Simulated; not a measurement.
# Bi on the Ga site in GaN: how the atoms around it move

Bi on the Ga site in GaN, a crystal with space group P6₃mc: neutral, in a supercell of 72 atoms. The atoms were relaxed with r²SCAN.

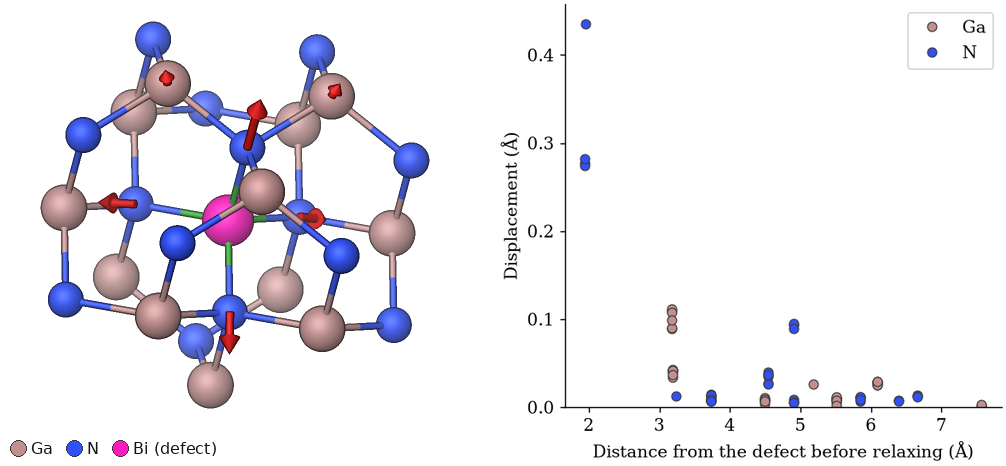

Left: the surroundings of the defect before relaxing, with arrows 3 times as long as the displacements. Right: how far each other atom moves.

The nearest neighbours of the Bi atom are four N. Their distance from it grows from 1.95 to 2.26 Å on average. They don't all do so alike: afterwards they lie between 2.24 and 2.33 Å away. The largest displacement of another atom is 0.44 Å; beyond 4.8 Å, half the shortest distance between a defect and its periodic image, no atom moves by more than 0.10 Å.

Measured cost: 1.9 min on 8 threads of Arm Neoverse V2, shared host (relaxation of atoms, r2SCAN, Ga35BiN36, 72 atoms, k-mesh 1×1×1, cutoff 500 eV).
